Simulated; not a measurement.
# X-ray emission from the valence band of InP

InP, cubic, space group F4̄3m (No. 216), a = 5.861 Å. An RPBE calculation by the program (a plane-wave cutoff of 420 eV and 8 × 8 × 8 k-points); the density of states was taken on 14 × 14 × 14 k-points. Each emission line was made from the density of states around the emitting atom, broadened by 0.3 eV (Gaussian, full width), by the core hole's lifetime and by 0.08 eV more for each eV of depth, for the lifetime of the hole that is left in the band, without transition matrix elements; energies count from the valence-band top, not from the core level.

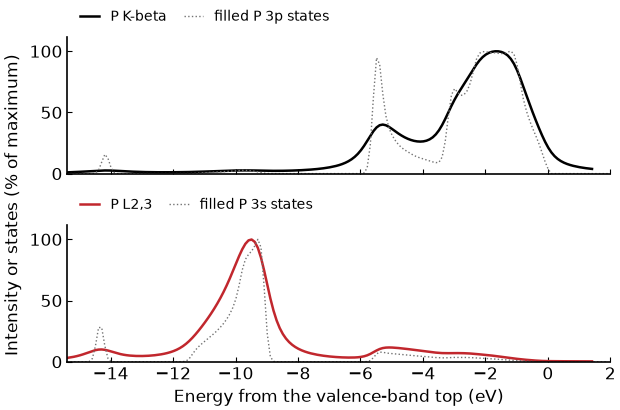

Maxima of at least 15 % of a line's height: P K-beta at −5.3 eV (40 %) and −1.7 eV (100 %); P L2,3 at −9.5 eV. Each line shows only some of the states around its own atom: P K-beta the p states of P; P L2,3 the s and d states of P (this run's projection holds P 3s alone).

The run has no spin–orbit coupling, which matters for In.

The run (SCF, bands and DOS, RPBE, InP, 2 atoms, k-mesh 8×8×8, cutoff 420 eV, dense mesh 14×14×14) took 5.5 s on 2 threads of Arm Neoverse V2, shared host.
